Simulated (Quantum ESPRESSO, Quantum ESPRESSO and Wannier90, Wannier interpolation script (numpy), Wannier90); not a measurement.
# Fe3Ge: anomalous Hall and Nernst conductivities from Wannier functions

Aim: the intrinsic anomalous Hall and Nernst conductivities of Fe3Ge, and how far they are converged.

Calculated with Quantum ESPRESSO and Wannier90; PBE, plane waves, spinors with spin–orbit coupling; Wannier interpolation.

## Step 1: Starting point

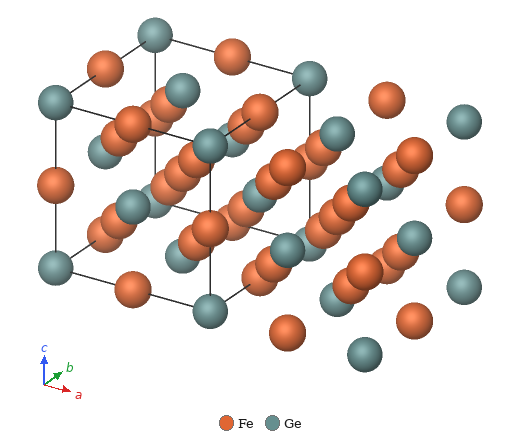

The starting structure, seen from a free direction (iron orange, germanium teal). 2×1×1 cells are drawn. This picture shows the conventional cell, with its axes. Some periodic images of atoms are drawn too.

The cell is taken from the Materials Project. The cell comes from a database of computed structures and need not be a phase that has been made.

## Step 2: The state with spin–orbit coupling

Anomalous and spin Hall currents need spin–orbit coupling here, so the states are spinors from the start. The run fixes the density and the energy scale for the windows of the Wannier step. With the coupling on, the direction of the moments lowers the symmetry and decides which components may be finite.

Starting order: parallel moments, majority spin along (0.00, 0.00, 1.00).

The input, scf.in:

```
&control
  calculation = 'scf', prefix = 'w', outdir = './tmp', pseudo_dir = './pseudo'
/
&system
  ibrav = 0, nat = 4, ntyp = 2
  ecutwfc = 77
  occupations = 'smearing', smearing = 'fd', degauss = 0.003675
  nbnd = 99
  noncolin = .true., lspinorb = .true.
  starting_magnetization(1) = 0.262, angle1(1) = 0.0000, angle2(1) = 0.0000
/
&electrons
  conv_thr = 1e-09, mixing_beta = 0.4, mixing_mode = 'plain', electron_maxstep = 100
/
CELL_PARAMETERS angstrom
 0.00000000 2.87558543 2.87558543
 2.87558543 0.00000000 2.87558543
 2.87558543 2.87558543 0.00000000
ATOMIC_SPECIES
 Fe 1.0 Fe.upf
 Ge 1.0 Ge.upf
ATOMIC_POSITIONS crystal
 Fe 0.50000000 0.50000000 0.50000000
 Fe 0.25000000 0.25000000 0.25000000
 Fe 0.75000000 0.75000000 0.75000000
 Ge 0.00000000 0.00000000 0.00000000
K_POINTS automatic
 6 6 6 0 0 0
```

Launch:

```
$ OMP_NUM_THREADS=1 mpirun -n 4 pw.x -nk 4 -in scf.in > scf.out
```

Log:

```text
[excerpt: banner, timings and solver notes left out]
Program PWSCF v.7.5 starts
     bravais-lattice index     =            0
     lattice parameter (alat)  =       7.6849  a.u.
     unit-cell volume          =     320.9264 (a.u.)^3
     number of atoms/cell      =            4
     number of atomic types    =            2
     number of electrons       =        62.00
     number of Kohn-Sham states=           99
     kinetic-energy cutoff     =      77.0000  Ry
     charge density cutoff     =     308.0000  Ry
     scf convergence threshold =      1.0E-09
     mixing beta               =       0.4000
     number of iterations used =            8  plain     mixing
     Exchange-correlation= PBE
                           (   1   4   3   4   0   0   0)
     Noncollinear calculation with spin-orbit
     celldm(1)=   7.684934  celldm(2)=   0.000000  celldm(3)=   0.000000
     celldm(4)=   0.000000  celldm(5)=   0.000000  celldm(6)=   0.000000
     crystal axes: (cart. coord. in units of alat)
               a(1) = (   0.000000   0.707107   0.707107 )
               a(2) = (   0.707107   0.000000   0.707107 )
               a(3) = (   0.707107   0.707107   0.000000 )
     reciprocal axes: (cart. coord. in units 2 pi/alat)
               b(1) = ( -0.707107  0.707107  0.707107 )
               b(2) = (  0.707107 -0.707107  0.707107 )
               b(3) = (  0.707107  0.707107 -0.707107 )
     PseudoPot. # 1 for Fe read from file:
     ./pseudo/Fe.upf
     Pseudo is Norm-conserving + core correction, Zval = 16.0
     Generated using ONCVPSP code by D. R. Hamann
     PseudoPot. # 2 for Ge read from file:
     ./pseudo/Ge.upf
     Pseudo is Norm-conserving + core correction, Zval = 14.0
     Generated using ONCVPSP code by D. R. Hamann
     atomic species   valence    mass     pseudopotential
     Fe               16.00     1.00000     Fe( 1.00)
     Ge               14.00     1.00000     Ge( 1.00)
     16 Sym. Ops., with inversion, found
   Cartesian axes
     site n.     atom                  positions (alat units)
         1        Fe     tau(   1) = (   0.7071068   0.7071068   0.7071068  )
         2        Fe     tau(   2) = (   0.3535534   0.3535534   0.3535534  )
         3        Fe     tau(   3) = (   1.0606602   1.0606602   1.0606602  )
         4        Ge     tau(   4) = (   0.0000000   0.0000000   0.0000000  )
     number of k points=    30  Fermi-Dirac smearing, width (Ry)=  0.0037
                       cart. coord. in units 2pi/alat
[... cut ...]
    17.5146  17.8365  17.8875  18.1182  18.1990  18.3021  18.3252  18.4690
    18.9996  19.5497  19.6594  19.8259  19.9670  20.3417  20.3870  20.5031
    23.1904  24.0219  24.7665  25.6854  26.7173  27.3484  27.9950  28.4306
    30.5702  30.8483  31.2985  31.5662  32.2421  32.4570  32.5451  32.8050
    34.4674  34.6786  35.3621  35.6319  35.7122  35.7821  36.1345  36.2707
    37.2835  37.5742  38.4957
          k =-0.0000-0.7071 0.2357 (  3652 PWs)   bands (ev):
   -69.7916 -68.8991 -68.8969 -67.0217 -67.0193 -66.9678 -36.6032 -36.1609
   -35.7474 -35.7331 -35.4838 -35.3322 -35.2918 -34.5315 -34.5252 -33.3221
   -33.3117 -33.2946 -32.9111 -32.8648 -32.8608 -32.5703 -32.5376 -32.4584
    -6.2932  -6.2888  -6.2877  -6.2819  -5.7198  -5.7148  -5.7063  -5.7022
    -5.6942  -5.6904   9.2358   9.2857  12.6457  12.8670  13.6058  14.0809
    14.2611  14.5397  14.8942  15.4649  15.5272  15.7382  16.1546  16.1802
    16.3376  16.5902  16.9132  16.9495  17.1339  17.1607  17.3140  17.3629
    17.5117  17.8355  17.8884  18.1341  18.1962  18.2954  18.3317  18.4649
    18.9989  19.5584  19.6498  19.8230  19.9661  20.3438  20.3871  20.5046
    23.1902  24.0221  24.7665  25.6852  26.7176  27.3481  27.9950  28.4307
    30.5692  30.8504  31.2967  31.5667  32.2425  32.4568  32.5450  32.8051
    34.4671  34.6789  35.3614  35.6354  35.7095  35.7823  36.1344  36.2707
    37.2836  37.5742  38.4958
     the Fermi energy is    18.7242 ev
!    total energy              =    -930.56297920 Ry
     estimated scf accuracy    <          6.4E-11 Ry
     smearing contrib. (-TS)   =      -0.00198796 Ry
     internal energy E=F+TS    =    -930.56099124 Ry
     The total energy is F=E-TS. E is the sum of the following terms:
     one-electron contribution =    -359.92724720 Ry
     hartree contribution      =     224.53814099 Ry
     xc contribution           =    -150.56580931 Ry
     ewald contribution        =    -644.60607572 Ry
     total magnetization       =     0.00    -0.00     5.80 Bohr mag/cell
     absolute magnetization    =     6.35 Bohr mag/cell
     convergence has been achieved in  16 iterations
     XML data file, charge density, pseudopotentials, collected wavefunctions
     Called by init_run:
     Called by electrons:
     Called by c_bands:
     Called by *egterg:
     Called by h_psi:
                                        0.00s GPU  (     472 calls)
     General routines
     Parallel routines
=------------------------------------------------------------------------------=
   JOB DONE.
=------------------------------------------------------------------------------=
=------------------------------------------------------------------------------=
   JOB DONE.
=------------------------------------------------------------------------------=
```

The job ended after 2 min (4 MPI ranks of Intel Xeon 6975P-C (Granite Rapids), shared host; 7.8 min of CPU time).

Read from the output:

```
Fermi energy           : 18.72 eV
magnetization          : 0, 0, 5.8 μB
absolute magnetization : 6.35 μB
```

Spin moment in the sphere by atom:

| atom | x (μB) | y (μB) | z (μB) | size |
| --- | --- | --- | --- | --- |
| Fe1 | 0.00 | 0.00 | 2.57 | 2.57 |
| Fe2 | 0.00 | 0.00 | 1.73 | 1.73 |
| Fe3 | 0.00 | 0.00 | 1.73 | 1.73 |
| Ge4 | 0.00 | 0.00 | -0.06 | 0.06 |

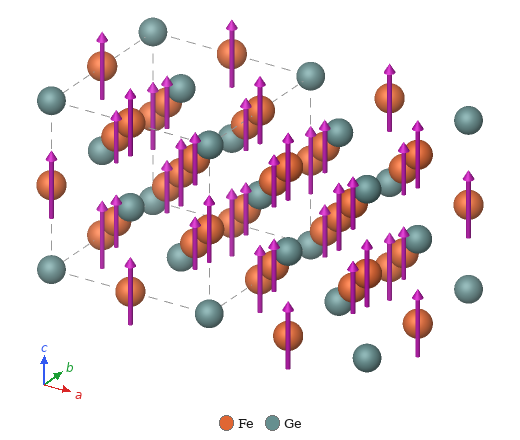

Spin moment in the sphere as arrows, the longest 2.57 μB. 2×1×1 conventional cells are drawn. Some periodic images of atoms are drawn too.

The run ends ferromagnetic, in the typed pattern.

## Step 3: Reference path

A path that lies mostly off the mesh serves as the test of the interpolation.

The input, bands.in:

```
&control
  calculation = 'bands', prefix = 'w', outdir = './tmp', pseudo_dir = './pseudo', verbosity = 'low'
/
&system
  ibrav = 0, nat = 4, ntyp = 2
  ecutwfc = 77
  occupations = 'smearing', smearing = 'fd', degauss = 0.003675
  nbnd = 99
  noncolin = .true., lspinorb = .true.
  starting_magnetization(1) = 0.262, angle1(1) = 0.0000, angle2(1) = 0.0000
/
&electrons
  conv_thr = 1e-09, mixing_beta = 0.4, mixing_mode = 'plain', electron_maxstep = 100, diago_full_acc = .true.
/
CELL_PARAMETERS angstrom
 0.00000000 2.87558543 2.87558543
 2.87558543 0.00000000 2.87558543
 2.87558543 2.87558543 0.00000000
ATOMIC_SPECIES
 Fe 1.0 Fe.upf
 Ge 1.0 Ge.upf
ATOMIC_POSITIONS crystal
 Fe 0.50000000 0.50000000 0.50000000
 Fe 0.25000000 0.25000000 0.25000000
 Fe 0.75000000 0.75000000 0.75000000
 Ge 0.00000000 0.00000000 0.00000000
K_POINTS crystal_b
6
 0.00000000 0.00000000 0.00000000 10
 0.50000000 0.00000000 0.50000000 10
 0.62500000 0.25000000 0.62500000 10
 0.37500000 0.37500000 0.75000000 10
 0.00000000 0.00000000 0.00000000 10
 0.50000000 0.50000000 0.50000000 10
```

Launch:

```
$ OMP_NUM_THREADS=1 mpirun -n 4 pw.x -nk 4 -in bands.in > bands.out
```

Log:

```text
[excerpt: banner, timings and solver notes left out]
[banner, memory and clock lines left out]
     bravais-lattice index     =            0
     lattice parameter (alat)  =       7.6849  a.u.
     unit-cell volume          =     320.9264 (a.u.)^3
     number of atoms/cell      =            4
     number of atomic types    =            2
     number of electrons       =        62.00
     number of Kohn-Sham states=           99
     kinetic-energy cutoff     =      77.0000  Ry
     charge density cutoff     =     308.0000  Ry
     Exchange-correlation= PBE
[...]
16.8334  16.9183  17.0076  17.0140  17.0196  17.1755  17.1868  17.4410
    17.4606  17.6807  17.6974  18.0409  18.1800  18.4683  18.4926  19.8246
    19.8441  20.0071  20.1687  20.1875  21.8310  21.8729  21.8994  22.3932
    23.1966  23.2041  23.2564  23.2897  24.0334  24.0533  26.2292  26.9842
    31.0241  31.0358  31.0589  31.2757  31.3085  31.3561  31.8777  31.9358
    32.2062  32.3477  32.4089  32.5103  38.9120  38.9154  38.9428  39.0341
    39.0655  39.3425  39.7596
     XML data file, pseudopotentials, collected wavefunctions
                                        0.00s GPU  (     505 calls)
                                        0.00s GPU  (     505 calls)
```

Elapsed: 84 s, on 4 MPI ranks; 5.6 min of CPU time.

## Step 4: States on the Wannier mesh

This interface needs every point of a uniform mesh, without symmetry, and many empty states for the outer window.

The input, nscf.in:

```
&control
  calculation = 'nscf', prefix = 'w', outdir = './tmp', pseudo_dir = './pseudo', verbosity = 'low'
/
&system
  ibrav = 0, nat = 4, ntyp = 2
  ecutwfc = 77
  occupations = 'smearing', smearing = 'fd', degauss = 0.003675
  nbnd = 160
  noncolin = .true., lspinorb = .true.
  starting_magnetization(1) = 0.262, angle1(1) = 0.0000, angle2(1) = 0.0000
  nosym = .true., noinv = .true.
/
&electrons
  conv_thr = 1e-09, mixing_beta = 0.4, mixing_mode = 'plain', electron_maxstep = 100, diago_full_acc = .true.
/
CELL_PARAMETERS angstrom
 0.00000000 2.87558543 2.87558543
 2.87558543 0.00000000 2.87558543
 2.87558543 2.87558543 0.00000000
ATOMIC_SPECIES
 Fe 1.0 Fe.upf
 Ge 1.0 Ge.upf
ATOMIC_POSITIONS crystal
 Fe 0.50000000 0.50000000 0.50000000
 Fe 0.25000000 0.25000000 0.25000000
 Fe 0.75000000 0.75000000 0.75000000
 Ge 0.00000000 0.00000000 0.00000000
K_POINTS crystal
64
 0.0000000000 0.0000000000 0.0000000000 0.01562500
 0.0000000000 0.0000000000 0.2500000000 0.01562500
 0.0000000000 0.0000000000 0.5000000000 0.01562500
 ... (the rest of the uniform mesh)
```

Launch:

```
$ OMP_NUM_THREADS=1 mpirun -n 4 pw.x -nk 4 -in nscf.in > nscf.out
```

Log:

```text
[excerpt: banner, timings and solver notes left out]
[banner, memory and clock lines left out]
     bravais-lattice index     =            0
     lattice parameter (alat)  =       7.6849  a.u.
     unit-cell volume          =     320.9264 (a.u.)^3
     number of atoms/cell      =            4
     number of atomic types    =            2
     number of electrons       =        62.00
     number of Kohn-Sham states=          160
     kinetic-energy cutoff     =      77.0000  Ry
     charge density cutoff     =     308.0000  Ry
[...]
51.0390  51.0463  51.1802  51.1847  53.1614  53.3287  53.3720  53.5350
    53.5781  53.6539  53.9783  54.0453  54.3550  54.4103  54.4631  54.5821
    57.0779  57.3260  57.7051  57.7391  58.0050  58.0410  58.7489  59.0246
    59.0566  59.0768  59.2743  59.3016  62.3029  62.3292  62.4345  62.5518
    62.6912  62.7397  62.7419  62.7654  62.7737  62.7847  63.1918  63.2031
     the Fermi energy is    18.8167 ev
     (compare with:    18.7242 eV, computed in scf)
     XML data file, pseudopotentials, collected wavefunctions
                                        0.00s GPU  (     571 calls)
                                        0.00s GPU  (     571 calls)
```

The job ended after 3.2 min (4 MPI ranks; 13 min of CPU time).

## Step 5: The interface to Wannier90

Overlaps between neighbouring points give spreads and the position operator; the spin matrices serve the spin current.

The input, pw2wan.in:

```
&inputpp
  outdir = './tmp', prefix = 'w', seedname = 'w'
  write_mmn = .true., write_amn = .true., write_spn = .true., spn_formatted = .true.
/
```

Launch:

```
$ OMP_NUM_THREADS=1 mpirun -n 4 pw2wannier90.x -in pw2wan.in > pw2wannier90.out
```

Log:

```text
[excerpt: banner, timings and solver notes left out]
[banner, memory and clock lines left out]
     Reading nscf_save data
     ./tmp/w.save/
     IMPORTANT: XC functional enforced from input :
     Exchange-correlation= PBE
                           (   1   4   3   4   0   0   0)
     Any further DFT definition will be discarded
     Please, verify this is what you really want
     Reading collected, re-writing distributed wavefunctions
      Spin CASE ( non-collinear )
  Wannier mode is: standalone
  -----------------
  *** Reading nnkp
  -----------------
[...]
0.707107    0.707107    0.707107  1  1  1    1.000000
[... cut ...]
  *** Compute  A projections
  Number of local k points =       64
  AMN calculated
  ---------------
  *** Compute  M
  ---------------
  Number of local k points =       64
  MMN calculated
  ------------------
  *** Compute  Spin
  ------------------
  Number of local k points =       64
  SPIN calculated
  *** Orbital terms are not computed
  *** SHC terms are not computed
  ----------------
  *** Write bands
  ----------------
  *** Plot info is not printed
  *** Parity info is not printed
  ------------
  *** Stop pp
  ------------
     Internal routines:
     Internal routines:
```

Elapsed: 43 s, on 4 MPI ranks.

## Step 6: Subspace and localisation

Wannier90 first disentangles the subspace, then fixes the gauge.

The input, w.win:

```
num_wann = 62
num_bands = 126
exclude_bands = 1-34
dis_win_max = 62.08
dis_froz_max = 21.72
dis_num_iter = 200
dis_conv_tol = 1e-7
dis_mix_ratio = 0.8
num_iter = 200
conv_tol = 1e-6
conv_window = 4
num_print_cycles = 50
guiding_centres = true
spinors = true
spn_formatted = true
write_u_matrices = true
begin projections
f=0.500000,0.500000,0.500000:s;p;d
f=0.250000,0.250000,0.250000:s;p;d
f=0.750000,0.750000,0.750000:s;p;d
f=0.000000,0.000000,0.000000:s;p
end projections
begin unit_cell_cart
ang
 0.00000000 2.87558543 2.87558543
 2.87558543 0.00000000 2.87558543
 2.87558543 2.87558543 0.00000000
end unit_cell_cart
begin atoms_frac
Fe 0.50000000 0.50000000 0.50000000
Fe 0.25000000 0.25000000 0.25000000
Fe 0.75000000 0.75000000 0.75000000
Ge 0.00000000 0.00000000 0.00000000
end atoms_frac
mp_grid = 4 4 4
begin kpoints
 0.0000000000 0.0000000000 0.0000000000
 0.0000000000 0.0000000000 0.2500000000
 0.0000000000 0.0000000000 0.5000000000
 ... (the rest of the uniform mesh)
end kpoints
```

Launch:

```
$ OMP_NUM_THREADS=1 mpirun -n 4 wannier90.x w > wannier90.out
```

Log:

```text
[excerpt: banners, tables of k-points and intermediate centres left out]
                                    SYSTEM
                                    ------
                              Lattice Vectors (Ang)
                    a_1     0.000000   2.875585   2.875585
                    a_2     2.875585   0.000000   2.875585
                    a_3     2.875585   2.875585   0.000000
                   Unit Cell Volume:      47.55638  (Ang^3)
                        Reciprocal-Space Vectors (Ang^-1)
                    b_1    -1.092505   1.092505   1.092505
                    b_2     1.092505  -1.092505   1.092505
                    b_3     1.092505   1.092505  -1.092505
 *----------------------------------------------------------------------------*
 |   Site       Fractional Coordinate          Cartesian Coordinate (Ang)     |
 +----------------------------------------------------------------------------+
 | fe   1   0.50000   0.50000   0.50000   |    2.87559   2.87559   2.87559    |
 | fe   2   0.25000   0.25000   0.25000   |    1.43779   1.43779   1.43779    |
 | fe   3   0.75000   0.75000   0.75000   |    4.31338   4.31338   4.31338    |
 | ge   1   0.00000   0.00000   0.00000   |    0.00000   0.00000   0.00000    |
 *----------------------------------------------------------------------------*
[... cut ...]
  WF centre and spread   44  (  4.815793,  4.824593,  4.804525 )     0.92914632
  WF centre and spread   45  (  4.315317,  4.308782,  4.324705 )     0.52802846
  WF centre and spread   46  (  3.813646,  4.814569,  3.809982 )     0.93114655
  WF centre and spread   47  (  4.314391,  4.322615,  4.324170 )     0.51613603
  WF centre and spread   48  (  4.320356,  4.314989,  4.311801 )     0.54635550
  WF centre and spread   49  (  4.301621,  4.325120,  4.302560 )     0.51615216
  WF centre and spread   50  (  4.331607,  4.305915,  4.304546 )     0.54702121
  WF centre and spread   51  (  4.324421,  4.307725,  4.312966 )     0.52801892
  WF centre and spread   52  (  4.319606,  4.290096,  4.312728 )     0.58794900
  WF centre and spread   53  (  4.312303,  4.302182,  4.304129 )     0.51619169
  WF centre and spread   54  (  4.287124,  4.344685,  4.236267 )     0.55575553
  WF centre and spread   55  ( -0.281106,  0.259733, -0.290542 )     0.94285860
  WF centre and spread   56  ( -0.342480,  0.211232,  0.269000 )     0.94156844
  WF centre and spread   57  ( -0.102005,  0.108401,  0.456655 )     0.94211819
  WF centre and spread   58  ( -0.064373,  0.120730, -0.464113 )     0.94085431
  WF centre and spread   59  (  0.460199,  0.102849, -0.091772 )     0.94182589
  WF centre and spread   60  (  0.434204,  0.153010,  0.148749 )     0.94108871
  WF centre and spread   61  ( -0.080393, -0.467281, -0.077519 )     0.94144197
  WF centre and spread   62  ( -0.029408, -0.480188,  0.050208 )     0.94077366
  Sum of centres and spreads (155.273147,155.293149,155.280653 )    46.86080521
         Spreads (Ang^2)       Omega I      =    37.994784540
        ================       Omega D      =     0.001001194
                               Omega OD     =     8.865019479
    Final Spread (Ang^2)       Omega Total  =    46.860805213
 Writing checkpoint file w.chk... done
 *---------------------------------------------------------------------------*
 |                               PLOTTING                                    |
 *---------------------------------------------------------------------------*
 *===========================================================================*
 *===========================================================================*
 All done: wannier90 exiting
```

Hardware: 4 MPI ranks.

Wannier90's subspace iteration was stopped at its cap, which is common practice; the check of the interpolation is the first test of the model.

This step gave:

```
gauge-invariant spread : 37.99 Å²
diagonal spread        : 0.001001 Å²
off-diagonal spread    : 8.865 Å²
total spread           : 46.86 Å²
```

(Part 1 of 3 ends here.)

[Logs and program files are shortened in this print: banners, set-up blocks, solver, clock and traceback lines can be left out without a mark of their own.]

[Logs are printed without paths, hosts, clocks, repeated set-up lines and the standing remarks that a program may print on its own settings, such as how far it seeks lower states.]

[Hosts, paths, dates, database ids (printed as entryN), source tags and the programs' standing remarks are cut or masked in the printed files.]

[Where a cell is said to come from a database of computed structures, the database is the Materials Project.]

[Lattice constants of own cells that a recipe calls measured were typed without a cited source.]
